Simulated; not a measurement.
# YSe: phonon dispersion

YSe (space group Fm3̄m, No. 225), a = 5.689 Å. The plot shows phonons computed with PBEsol from force constants that density-functional perturbation theory gave on 4 × 4 × 4 wavevectors (a plane-wave cutoff of 420 eV and 12 × 12 × 12 k-points), at the computed lattice constants. Acoustic and optical branches have colours of their own. The density of states beside it is slightly smoothed.

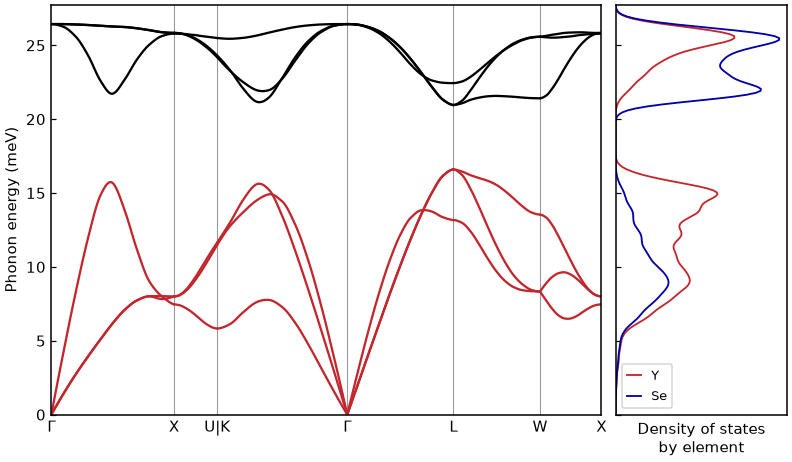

**How many atoms does the primitive cell hold, judging by the number of branches?** Two: there are 6 branches, three for each atom.

**What do the slopes of the acoustic branches at Γ tell?** The slopes of the acoustic branches next to Γ give speeds of sound towards X of 2.0 km/s for the two transverse waves and 5.9 km/s for the longitudinal one.

**What is the highest frequency on the path, in meV and in cm⁻¹?** 26.4 meV, which is 213 cm⁻¹.

**What is the widest gap in the spectrum on these lines?** It runs from 16.6 to 21.0 meV, with three branches below it.

Y has most of the kinetic energy under the gap (about 70 %), Se over it (about 70 %).

Cost of the run (DFPT phonons, PBEsol, YSe, 2 atoms, k-mesh 12×12×12, cutoff 420 eV, q-mesh 4×4×4): 5 min of wall time on 4 threads of Intel Xeon 6975P-C (Granite Rapids), shared host.
